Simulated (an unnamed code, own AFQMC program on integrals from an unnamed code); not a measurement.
# ZrNH₃ (singlet): quantum Monte Carlo beside coupled cluster at distance Zr1–N2 = 2.703 Å, def2-SVP

How near does AFQMC come to the top of the ladder for ZrNH₃ (singlet)?

The runs use the unnamed code, Gaussian basis, and an in-house AFQMC program on its integrals; all values are calculated; def2-SVP, frozen cores.

Plan: CCSD(T) on RHF; PBE (unrestricted); CCSDT(Q) on RHF; r2SCAN (unrestricted); PBE0 (unrestricted); B3LYP (unrestricted); wB97M-V (unrestricted); B2PLYP (unrestricted); Phaseless AFQMC, CISD trial on RHF; UHF; CCSD(T) on UHF; CCSDT(Q) on UHF; Phaseless AFQMC, CISD trial on UHF.

11 further runs of the same task are left out: 11 that didn't finish.

## 1. The geometry

The geometry derives from a PBE0/def2-TZVP stationary point (not a proven minimum). One bond is set to the value named and the two fragments are kept rigid. No spin-orbit coupling is included. Elements past krypton take def2 core potentials.

5 atoms, charge 0, spin multiplicity 1.

Atoms are counted from 1 here; the program's logs count them from 0.

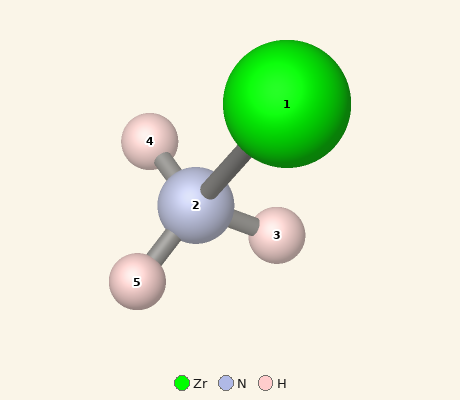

The structure; zirconium green, nitrogen light blue, hydrogen pink; atoms are numbered from 1 in the order of the file.

Geometry (Å):

```mol
H3NZr
  3D, bonds by distance, orders not assigned

  5  4  0  0  0  0  0  0  0  0999 V2000
    0.0000    0.0002    0.4350 Zr  0  0
   -0.0000    0.0064   -2.2680 N   0  0
    0.0001   -0.9930   -2.4946 H   0  0
    0.8285    0.4421   -2.6783 H   0  0
   -0.8286    0.4419   -2.6783 H   0  0
  1  2  8  0
  2  3  8  0
  2  4  8  0
  2  5  8  0
M  END
```

## 2. CCSD(T) on RHF

in.yaml reads:

```yaml
crystal:
  periodic: [false, false, false]
  atoms:
    - {symbol: Zr, position_ang: [0.000000, 0.000220, 0.434983]}
    - {symbol: N, position_ang: [-0.000001, 0.006414, -2.268010]}
    - {symbol: H, position_ang: [0.000095, -0.993024, -2.494607]}
    - {symbol: H, position_ang: [0.828533, 0.442068, -2.678317]}
    - {symbol: H, position_ang: [-0.828617, 0.441909, -2.678317]}
basis:
  gaussian: {orbitals: def2-SVP}
magnetization: {spin_polarized: false}
correlation: {method: ccsd_t, electrons: outside_noble_gas, hamiltonian_folder: ham}
```

On the command line:

```sh
dft run in.yaml --threads 1 --pin off --events-out ev --progress --plain --max-ram 24576MiB --backend cuda --devices 0, --max-vram 18GiB
```

Output, shortened:

```text
Functional definition: HF
  name "HF"
  cite "Fock, Z. Phys. 61, 126 (1930) doi:10.1007/BF01340294"
  parent pbe
[...]
630 factors; integrals over basis functions are off by at most 1.1e-3 eV
[...]
mean field -2790.19396315 eV, -102.5377368845 hartree, gradient 6.3e-7 eV, S^2 0.000000; 25 other end points of the search recorded, 0 dependent functions left out; unrestricted orbitals would lower it
determinant -2790.19396315 eV, -102.5377368845 hartree, with singles and doubles -2797.70603175 eV, -102.8138003134 hartree
determinant -2790.18965809 eV, -102.5375786762 hartree, with singles and doubles -2797.69848776 eV, -102.8135230769 hartree
determinant -2790.11455861 eV, -102.5348188215 hartree, with singles and doubles -2797.70739550 eV, -102.8138504303 hartree
determinant -2790.10274139 eV, -102.5343845467 hartree, with singles and doubles -2797.70571537 eV, -102.8137886867 hartree
determinant -2788.84145497 eV, -102.4880331255 hartree, with singles and doubles -2796.48416954 eV, -102.7688977054 hartree
determinant -2787.24187715 eV, -102.4292497247 hartree, with singles and doubles -2794.53035737 eV, -102.6970964327 hartree
determinant -2787.17820244 eV, -102.4269097225 hartree, with singles and doubles -2794.46537259 eV, -102.6947082859 hartree
determinant -2787.08608993 eV, -102.4235246502 hartree, with singles and doubles -2794.48017317 eV, -102.6952521971 hartree
determinant -2787.05828619 eV, -102.4225028814 hartree, with singles and doubles -2794.44899021 eV, -102.6941062446 hartree
determinant -2786.75372395 eV, -102.4113104255 hartree, with singles and doubles -2794.28699405 eV, -102.6881529954 hartree
determinant -2786.75025501 eV, -102.4111829446 hartree, with singles and doubles -2794.15932336 eV, -102.6834611842 hartree
determinant -2790.19396315 eV, -102.5377368845 hartree, with singles and doubles -2797.75684492 eV, -102.8156676630 hartree
determinant -2790.18965809 eV, -102.5375786762 hartree, with singles and doubles -2797.75513562 eV, -102.8156048474 hartree
determinant -2790.11455861 eV, -102.5348188215 hartree, with singles and doubles -2797.77643575 eV, -102.8163876128 hartree
determinant -2790.10274139 eV, -102.5343845467 hartree, with singles and doubles -2797.76976339 eV, -102.8161424081 hartree
[...]
unrestricted determinant -2791.35509083 eV, -102.5804075396 hartree, S^2 1.4420
5 core orbitals not correlated: weight in the atoms' cores, before any rotation towards them, 0.999 or more for the frozen orbitals, at most 0.001 for the correlated occupied ones
reference -2790.11455861 eV, -102.5348188212 hartree; 6, 6 occupied and 49, 49 virtual orbitals, 630 factors
second order -6.56077793 eV of doubles, -0.00000000 eV of singles
cycle   1  -7.66188067 eV  change   -3.5e-6 eV  update   7.0e-5
[...]
cycle   4  -7.66187306 eV  change    1.4e-6 eV  update   1.2e-5
perturbative correction -0.33021884 eV, -0.0121353186 hartree
Total energy: -2798.10665051 eV, -102.8285227813 hartree
```

Wall time 61 s (1 × NVIDIA H100 80GB HBM3 with 1 thread of AMD EPYC 7R13 (Zen 3), shared host); peak host memory 1.7 GiB.

From the report: correlation -7.9921 eV; T1 0.032; largest double amplitude 0.30.

This run also writes the integrals to the folder ham.

## 3. PBE (unrestricted)

Edit in.yaml of step 2 so:

```diff
@@ -10,3 +10,4 @@
   gaussian: {orbitals: def2-SVP}
-magnetization: {spin_polarized: false}
-correlation: {method: ccsd_t, electrons: outside_noble_gas, hamiltonian_folder: ham}
+magnetization: {spin_polarized: true, initial_magnetization: 0}
+hamiltonian: {xc: {name: PBE}}
+output: {orbitals: {seedname: orbitals}}
```

On the command line:

```sh
dft run in.yaml --threads 1 --pin off --events-out ev --progress --plain --max-ram 8192MiB --backend cpu
```

Output, shortened:

```text
Functional definition: PBE
  name "PBE"
  cite "Perdew, Burke & Ernzerhof, Phys. Rev. Lett. 77, 3865 (1996) doi:10.1103/PhysRevLett.77.3865"
  parent pbe
[...]
624 factors; their error is unknown
[...]
mean field -2812.23293853 eV, -103.3476542911 hartree, gradient 6.5e-6 eV, S^2 1.417739; 16 other end points of the search recorded, 0 dependent functions left out
reference -2812.23298245 eV, -103.3476559052 hartree; 11, 11 occupied and 49, 49 virtual orbitals, 624 factors
Total energy: -2812.23298245 eV, -103.3476559052 hartree
```

Wall time 89 s (1 thread of AMD EPYC 7R13 (Zen 3), shared host); peak memory 1.7 GiB.

From the report: ⟨S²⟩ of the determinant 1.418 (pure singlet: 0.00). The determinant is far from a pure spin state, so its energy mixes those of several spin states (harmless only where they are near-degenerate, as at dissociation).

## 4. CCSDT(Q) on RHF

Edit in.yaml of step 3 so:

```diff
@@ -10,4 +10,3 @@
   gaussian: {orbitals: def2-SVP}
-magnetization: {spin_polarized: true, initial_magnetization: 0}
-hamiltonian: {xc: {name: PBE}}
-output: {orbitals: {seedname: orbitals}}
+magnetization: {spin_polarized: false}
+correlation: {method: ccsdt_q, electrons: outside_noble_gas}
```

On the command line:

```sh
dft run in.yaml --threads 1 --pin off --events-out ev --progress --plain --max-ram 24576MiB --backend cuda --devices 0, --max-vram 18GiB
```

Output, shortened:

```text
Functional definition: HF
  name "HF"
  cite "Fock, Z. Phys. 61, 126 (1930) doi:10.1007/BF01340294"
  parent pbe
[...]
1137 factors; integrals over basis functions are off by at most 1.8e-7 eV
[...]
mean field -2790.19397749 eV, -102.5377374114 hartree, gradient 1.9e-6 eV, S^2 0.000000; 25 other end points of the search recorded, 0 dependent functions left out; unrestricted orbitals would lower it
[...]
determinant -2790.19397749 eV, -102.5377374114 hartree, with singles and doubles -2797.70605761 eV, -102.8138012638 hartree
determinant -2790.18967093 eV, -102.5375791483 hartree, with singles and doubles -2797.69851211 eV, -102.8135239718 hartree
determinant -2790.11457455 eV, -102.5348194071 hartree, with singles and doubles -2797.70740554 eV, -102.8138507994 hartree
determinant -2790.10275865 eV, -102.5343851808 hartree, with singles and doubles -2797.70573670 eV, -102.8137894707 hartree
[...]
determinant -2790.11457455 eV, -102.5348194071 hartree, with singles and doubles -2797.77647096 eV, -102.8163889066 hartree
determinant -2790.10275865 eV, -102.5343851808 hartree, with singles and doubles -2797.76978156 eV, -102.8161430758 hartree
[...]
unrestricted determinant -2791.35511662 eV, -102.5804084875 hartree, S^2 1.4407
5 core orbitals not correlated: weight in the atoms' cores, before any rotation towards them, 0.999 or more for the frozen orbitals, at most 0.001 for the correlated occupied ones
reference -2790.11457455 eV, -102.5348194070 hartree; 6, 6 occupied and 49, 49 virtual orbitals, 1137 factors
second order -6.56080775 eV of doubles, -0.00000000 eV of singles
cycle   1  -7.08622867 eV  change   -5.3e-1 eV  update   9.9e-2
[...]
cycle  86  -8.12985538 eV  change   -2.4e-7 eV  update   3.8e-7
perturbative correction -0.05871595 eV, -0.0021577714 hartree
WARN: these amplitudes may be one of several solutions (largest doubles amplitude 0.54, level shift 0.00 eV)
Total energy: -2798.30314588 eV, -102.8357438531 hartree
```

Run time: 1.7 min. Hardware: 1 × NVIDIA H100 80GB HBM3 with 1 thread of AMD EPYC 7R13 (Zen 3), shared host; peak host memory 1.7 GiB.

From the report: correlation -8.1886 eV; T1 0.048; largest double amplitude 0.54. The report flags that the cluster equations may have other roots.

## 5. r2SCAN (unrestricted)

Edit in.yaml of step 4 so:

```diff
@@ -10,3 +10,3 @@
   gaussian: {orbitals: def2-SVP}
-magnetization: {spin_polarized: false}
-correlation: {method: ccsdt_q, electrons: outside_noble_gas}
+magnetization: {spin_polarized: true, initial_magnetization: 0}
+hamiltonian: {xc: {name: r2SCAN}}
```

On the command line:

```sh
dft run in.yaml --threads 1 --pin off --events-out ev --progress --plain --max-ram 8192MiB --backend cpu
```

Output, shortened:

```text
Functional definition: r2SCAN
  name "r2SCAN"
  cite "Furness, Kaplan, Ning, Perdew & Sun, J. Phys. Chem. Lett. 11, 8208 (2020) doi:10.1021/acs.jpclett.0c02405"
  cite "Furness, Kaplan, Ning, Perdew & Sun, J. Phys. Chem. Lett. 11, 9248 (2020) doi:10.1021/acs.jpclett.0c03077"
  parent r2scan
[...]
624 factors; their error is unknown
[...]
mean field -2813.62820756 eV, -103.3989294822 hartree, gradient 4.8e-6 eV, S^2 1.588057; 20 other end points of the search recorded, 0 dependent functions left out
reference -2813.62823660 eV, -103.3989305493 hartree; 11, 11 occupied and 49, 49 virtual orbitals, 624 factors
Total energy: -2813.62823660 eV, -103.3989305493 hartree
```

Wall time 2.7 min (1 thread of AMD EPYC 7R13 (Zen 3), shared host); peak memory 1.7 GiB.

From the report: ⟨S²⟩ of the determinant 1.588 (pure singlet: 0.00). The determinant is far from a pure spin state, so its energy mixes those of several spin states (harmless only where they are near-degenerate, as at dissociation).

## 6. PBE0 (unrestricted)

Edit in.yaml of step 5 so:

```diff
@@ -11,2 +11,3 @@
 magnetization: {spin_polarized: true, initial_magnetization: 0}
-hamiltonian: {xc: {name: r2SCAN}}
+hamiltonian: {xc: {name: PBE0}}
+output: {orbitals: {seedname: orbitals}}
```

Launched as before.

Output, shortened:

```text
Functional definition: PBE0
  name "PBE0"
  cite "Adamo & Barone, J. Chem. Phys. 110, 6158 (1999) doi:10.1063/1.478522"
  cite "Perdew, Burke & Ernzerhof, Phys. Rev. Lett. 77, 3865 (1996) doi:10.1103/PhysRevLett.77.3865"
  parent pbe
[...]
699 factors; their error is unknown
[...]
mean field -2811.83390654 eV, -103.3329901359 hartree, gradient 3.3e-6 eV, S^2 1.388947; 16 other end points of the search recorded, 0 dependent functions left out
reference -2811.83393939 eV, -103.3329913432 hartree; 11, 11 occupied and 49, 49 virtual orbitals, 699 factors
Total energy: -2811.83393939 eV, -103.3329913432 hartree
```

Run time: 1.8 min. Hardware: 1 thread of AMD EPYC 7R13 (Zen 3), shared host; peak memory 1.7 GiB.

From the report: ⟨S²⟩ of the determinant 1.389 (pure singlet: 0.00). The determinant is far from a pure spin state, so its energy mixes those of several spin states (harmless only where they are near-degenerate, as at dissociation).

## 7. B3LYP (unrestricted)

Edit in.yaml of step 6 so:

```diff
@@ -11,3 +11,2 @@
 magnetization: {spin_polarized: true, initial_magnetization: 0}
-hamiltonian: {xc: {name: PBE0}}
-output: {orbitals: {seedname: orbitals}}
+hamiltonian: {xc: {name: B3LYP}}
```

Launched as before.

Output, shortened:

```text
Functional definition: B3LYP
  name "B3LYP"
  cite "Stephens, Devlin, Chabalowski & Frisch, J. Phys. Chem. 98, 11623 (1994) doi:10.1021/j100096a001"
  cite "Becke, Phys. Rev. A 38, 3098 (1988) doi:10.1103/PhysRevA.38.3098"
  cite "Lee, Yang & Parr, Phys. Rev. B 37, 785 (1988) doi:10.1103/PhysRevB.37.785"
  cite "Vosko, Wilk & Nusair, Can. J. Phys. 58, 1200 (1980) doi:10.1139/p80-159"
[...]
668 factors; their error is unknown
[...]
mean field -2814.58865279 eV, -103.4342251932 hartree, gradient 4.2e-6 eV, S^2 1.100520; 18 other end points of the search recorded, 0 dependent functions left out
reference -2814.58887244 eV, -103.4342332652 hartree; 11, 11 occupied and 49, 49 virtual orbitals, 668 factors
Total energy: -2814.58887244 eV, -103.4342332652 hartree
```

Wall time 2.2 min (1 thread of AMD EPYC 7R13 (Zen 3), shared host); peak memory 1.7 GiB.

From the report: ⟨S²⟩ of the determinant 1.101 (pure singlet: 0.00). The determinant is far from a pure spin state, so its energy mixes those of several spin states (harmless only where they are near-degenerate, as at dissociation).

## 8. wB97M-V (unrestricted)

Edit in.yaml of step 7 so:

```diff
@@ -11,2 +11,3 @@
 magnetization: {spin_polarized: true, initial_magnetization: 0}
-hamiltonian: {xc: {name: B3LYP}}
+hamiltonian: {xc: {name: wB97M-V}}
+output: {orbitals: {seedname: orbitals}}
```

Same command.

Output, shortened:

```text
Functional definition: wB97M-V
  name "wB97M-V"
  cite "Mardirossian & Head-Gordon, J. Chem. Phys. 144, 214110 (2016) doi:10.1063/1.4952647"
  cite "Becke, J. Chem. Phys. 107, 8554 (1997) doi:10.1063/1.475007"
  cite "Vydrov & Van Voorhis, J. Chem. Phys. 133, 244103 (2010) doi:10.1063/1.3521275"
  # Of w^i u^j: cxij and so on, Table III.
[...]
  gx(w, u) = 1 - cx + cx01*u + cx10*w
  gss(w, u) = css00 + css04*u^4 + css10*w + css20*w^2 + css43*w^4*u^3
  gos(w, u) = cos00 + cos10*w + (cos20 + cos21*u)*w^2 + (cos60 + cos61*u)*w^6
[...]
      + integral(e_c_pw_mod_opposite_spin*gos(b97_w_opposite, b97_u_opposite)) + vv10(b, c)
653 factors; their error is unknown
178 factors; integrals over basis functions are off by at most 6.1e-5 eV
[...]
mean field -2810.84696996 eV, -103.2967208854 hartree, gradient 2.1e-6 eV, S^2 1.001355; 11 other end points of the search recorded, 0 dependent functions left out
reference -2810.84701984 eV, -103.2967227186 hartree; 11, 11 occupied and 49, 49 virtual orbitals, 653 factors
Total energy: -2810.84701984 eV, -103.2967227186 hartree
```

It took 4.2 min on 1 thread of AMD EPYC 7R13 (Zen 3), shared host; peak memory 1.7 GiB.

From the report: ⟨S²⟩ of the determinant 1.001 (pure singlet: 0.00). The determinant is far from a pure spin state, so its energy mixes those of several spin states (harmless only where they are near-degenerate, as at dissociation).

## 9. B2PLYP (unrestricted)

Edit in.yaml of step 8 so:

```diff
@@ -11,3 +11,3 @@
 magnetization: {spin_polarized: true, initial_magnetization: 0}
-hamiltonian: {xc: {name: wB97M-V}}
-output: {orbitals: {seedname: orbitals}}
+hamiltonian: {xc: {name: B2PLYP}}
+correlation: {electrons: outside_noble_gas}
```

The command is unchanged.

Output, shortened:

```text
Functional definition: B2PLYP
  name "B2PLYP"
  cite "Grimme, J. Chem. Phys. 124, 034108 (2006) doi:10.1063/1.2148954"
  cite "Becke, Phys. Rev. A 38, 3098 (1988) doi:10.1103/PhysRevA.38.3098"
  cite "Lee, Yang & Parr, Phys. Rev. B 37, 785 (1988) doi:10.1103/PhysRevB.37.785"
[...]
630 factors; integrals over basis functions are off by at most 1.1e-3 eV
[...]
mean field -2805.83616849 eV, -103.1125773278 hartree, gradient 2.2e-9 eV, S^2 1.062640; 11 other end points of the search recorded, 0 dependent functions left out
5 core orbitals not correlated: weight in the atoms' cores, before any rotation towards them, 0.999 or more for the frozen orbitals, at most 0.000 for the correlated occupied ones
reference -2805.83630569 eV, -103.1125823698 hartree; 6, 6 occupied and 49, 49 virtual orbitals, 630 factors
second order -7.82362404 eV of doubles, -0.00000000 eV of singles
Total energy: -2807.94868418 eV, -103.1902108475 hartree
```

Run time: 2.7 min. Hardware: 1 thread of AMD EPYC 7R13 (Zen 3), shared host; peak memory 1.7 GiB.

From the report: ⟨S²⟩ of the determinant 1.063 (pure singlet: 0.00). The determinant is far from a pure spin state, so its energy mixes those of several spin states (harmless only where they are near-degenerate, as at dissociation).

## 10. Phaseless AFQMC, CISD trial on RHF

It reads the integrals that the CCSD(T) run on this determinant wrote.

On the command line:

```sh
afqmc ham --method phaseless --trial cisd --walkers 4000 --populations 20 --least-time 60 --time-step 0.005 --steps-per-block 50 --equilibration-blocks 40 --max-blocks 4000 --target-error 0.00021 --factor-cut 1e-05 --seed 2922 --release-times 0.24,0.51,0.99,1.62,2.4 --release-step 0.03 --release-every 3 --taylor-order 6
```

Output:

```text
orbitals 55  electrons 6 6  factors 456 of 630
reference energy -102.53481882 Eh
CCSD correlation -0.28156951 Eh in 67 cycles, weight of the determinant in the CISD state 0.6868
energy of the start -102.816389 Eh
 block  time / (1/Eh)  mean weight  energy / Eh
     1     0.250  1.0002  -102.812014
     2     0.500  1.0001  -102.814128
     3     0.750  0.9996  -102.815731
     4     1.000  1.0004  -102.817406
     5     1.250  1.0000  -102.818591
     6     1.500  1.0002  -102.819773
     7     1.750  1.0001  -102.820111
     8     2.000  0.9999  -102.820493
     9     2.250  1.0003  -102.820731
    10     2.500  1.0000  -102.820751
    11     2.750  1.0001  -102.821958
    13     3.250  0.9999  -102.823412
    15     3.750  0.9997  -102.822356
    17     4.250  0.9999  -102.824373
    19     4.750  0.9995  -102.823503
    21     5.250  0.9998  -102.823762
    23     5.750  1.0000  -102.824824
    25     6.250  0.9998  -102.824294
    27     6.750  1.0000  -102.827184
    29     7.250  1.0000  -102.825774
    31     7.750  1.0000  -102.825153
    33     8.250  1.0001  -102.827693
    35     8.750  1.0000  -102.826849
    37     9.250  1.0000  -102.827324
    39     9.750  0.9997  -102.828256
    41    10.250  0.9999  -102.828563
    43    10.750  0.9995  -102.828477
    45    11.250  0.9999  -102.829424
    47    11.750  0.9999  -102.828088
    49    12.250  0.9997  -102.827343
    51    12.750  1.0000  -102.827306
    53    13.250  0.9997  -102.826652
    55    13.750  0.9998  -102.827104
    57    14.250  0.9999  -102.828587
    59    14.750  1.0001  -102.827508
    61    15.250  1.0001  -102.825324
    63    15.750  1.0000  -102.825547
    65    16.250  1.0002  -102.828590
    67    16.750  0.9998  -102.828599
    69    17.250  0.9999  -102.827852
    71    17.750  1.0004  -102.828685
    73    18.250  0.9998  -102.828370
    75    18.750  1.0000  -102.825951
    77    19.250  0.9999  -102.828188
    79    19.750  0.9999  -102.826097
    81    20.250  0.9998  -102.826330
    83    20.750  1.0002  -102.828606
    85    21.250  0.9997  -102.826363
    87    21.750  1.0000  -102.827779
    89    22.250  1.0001  -102.825461
    91    22.750  1.0000  -102.828692
    93    23.250  1.0003  -102.828804
    95    23.750  0.9992  -102.827334
    97    24.250  1.0001  -102.824884
    99    24.750  1.0000  -102.826987
   101    25.250  0.9999  -102.826133
   103    25.750  1.0000  -102.827509
   105    26.250  0.9988  -102.827569
   107    26.750  1.0001  -102.828165
   109    27.250  0.9997  -102.827986
   111    27.750  1.0000  -102.825467
error from the spread of 20 populations
released: time / (1/Eh)  energy / Eh  error  mean overlap
  0.24  -102.827657  0.000303  1.0001
  0.51  -102.828376  0.000378  0.9991
  0.99  -102.828880  0.000361  0.9954
  1.62  -102.828288  0.000656  0.9996
  2.40  -102.830291  0.000937  0.9910
energy -102.827373 +/- 0.000361 Eh
```

Hardware: 1 × NVIDIA H100 80GB HBM3 with 2 threads of AMD EPYC 7R13 (Zen 3), shared host.

Energy -2798.0754 ± 0.0098 eV. Caveats: constraint bias not in the error; error above the target.

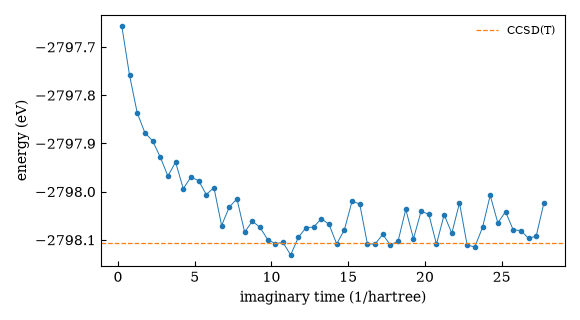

Block energies along the walk.

## 11. UHF

Edit in.yaml of step 9 so:

```diff
@@ -11,3 +11,3 @@
 magnetization: {spin_polarized: true, initial_magnetization: 0}
-hamiltonian: {xc: {name: B2PLYP}}
-correlation: {electrons: outside_noble_gas}
+hamiltonian: {xc: hf}
+output: {orbitals: {seedname: orbitals}}
```

On the command line:

```sh
dft run in.yaml --threads 1 --pin off --events-out ev --progress --plain --max-ram 24576MiB --backend cuda --devices 0, --max-vram 18GiB
```

Output, shortened:

```text
Functional definition: HF
  name "HF"
  cite "Fock, Z. Phys. 61, 126 (1930) doi:10.1007/BF01340294"
  parent pbe
[...]
630 factors; integrals over basis functions are off by at most 1.1e-3 eV
[...]
mean field -2791.35509785 eV, -102.5804077974 hartree, gradient 4.6e-6 eV, S^2 1.440602; 14 other end points of the search recorded, 0 dependent functions left out
reference -2791.35509785 eV, -102.5804077974 hartree; 11, 11 occupied and 49, 49 virtual orbitals, 630 factors
Total energy: -2791.35509785 eV, -102.5804077974 hartree
```

It took 28 s on 1 × NVIDIA H100 80GB HBM3 with 1 thread of AMD EPYC 7R13 (Zen 3), shared host; peak host memory 1.7 GiB.

From the report: ⟨S²⟩ of the determinant 1.441 (pure singlet: 0.00). The determinant is far from a pure spin state, so its energy mixes those of several spin states (harmless only where they are near-degenerate, as at dissociation).

(Continued in part 2 of 2.)
